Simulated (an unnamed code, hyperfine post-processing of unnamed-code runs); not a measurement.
# LiFePO4: isotropic lines and sites in a paramagnetic 31P spectrum

Calculated values: DFT, PBEsol+U, plane-wave PAW, default files (PAW set soft_2), collinear spin, scalar-relativistic (unnamed code), contact and point-dipole shifts scaled to 330 K with Θ = 0 K (a pure Curie law); spin-only moments, above the ordering temperature.

```xyz
28
Lattice="4.8011 -2.4797 0.0000 4.8011 2.4797 0.0000 -0.7720 0.0000 12.7153" Properties=species:S:1:pos:R:3 pbc="T T T"
Fe    4.4151    2.1199    6.3576
Fe    4.8011    2.2606    0.0000
Fe    4.1494    2.4405    9.5519
Fe    4.6808    2.4405    3.1634
P     2.9288    0.0738    1.5913
P     2.4738   -0.0094    7.9739
P     5.9015    0.0738   11.1240
P     6.3565   -0.0094    4.7414
O     3.3897   -1.4081    1.6833
O     2.9247   -1.4957    8.1276
O     5.4405   -1.4081   11.0320
O     5.9055   -1.4957    4.5877
O     3.3720    0.8472    2.8449
O     2.8553    0.7845    9.2291
O     5.4582    0.8472    9.8704
O     5.9749    0.7845    3.4861
O     3.4869    0.7109    0.3059
O     3.0962    0.5723    6.6936
O     5.3434    0.7109   12.4093
O     5.7340    0.5723    6.0216
O     7.4850    0.2498   11.1810
O     7.9326    0.1613    4.8683
O     1.3452    0.2498    1.5343
O     0.8977    0.1613    7.8470
Li    2.3519    0.0937   11.0715
Li    2.8147    0.0077    4.7137
Li    6.4784    0.0937    1.6438
Li    6.0156    0.0077    8.0016
```

31P MAS at 4.7 T (81.1 MHz), 30 kHz, 330 K; contact and dipolar shift alone, no orbital or quadrupolar part; lines under 1.5 % of the strongest are left out. Lines of the NMR spectrum (strongest = 100):

```tsv
position (ppm)	intensity
8355.4	5.5
8549.2	5.2
8725.4	39
8919.2	35
9095.4	93
9289.2	100
9465.4	27
9659.2	27
9835.4	10
10029.2	8.6
```

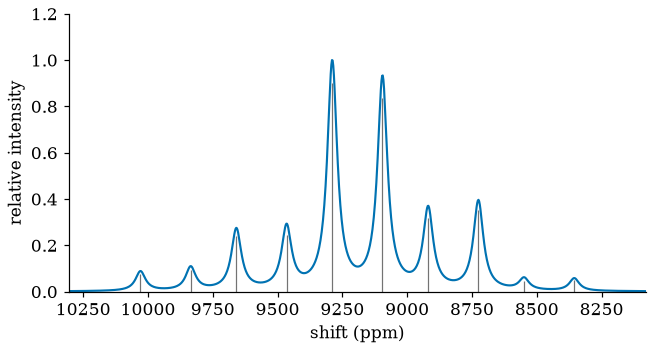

The NMR spectrum, broadened with Lorentzians of width 46 ppm; bars mark the lines.

**Question.** Which lines are isotropic ones rather than spinning sidebands, and which P atoms give them?

Sidebands are spaced by 370 ppm (the spinning rate over the resonance of 81.1 MHz). An isotropic line need not be the tallest: it is the area-weighted centre of its own family of sidebands, and the one that stays put when the rate is changed. Isotropic shifts: 9095 ppm for atom 5 and the 1 atom equivalent to it (6 Fe through links of 127 to 134° (6)), reduced anisotropy 735 ppm; 9289 ppm for atom 6 and the 1 atom equivalent to it (5 Fe through links of 127 to 133° (5)), reduced anisotropy 681 ppm. The families' total areas stand as 1:1; where areas are equal the match rests on the calculation.

Run time: 4.9 min on 8 threads of Arm Neoverse V1, shared host (unnamed code, SCF and fields at the nuclei, PBEsol+U, spin-polarised, LiFePO4, 28 atoms, k-mesh 5×5×2, cutoff 420 eV).

[Logs are printed without paths, hosts, clocks, repeated set-up lines and the standing remarks that a program may print on its own settings, such as how far it seeks lower states.]

[Hosts, paths, dates, database ids (printed as entryN), source tags and the programs' standing remarks are cut or masked in the printed files.]
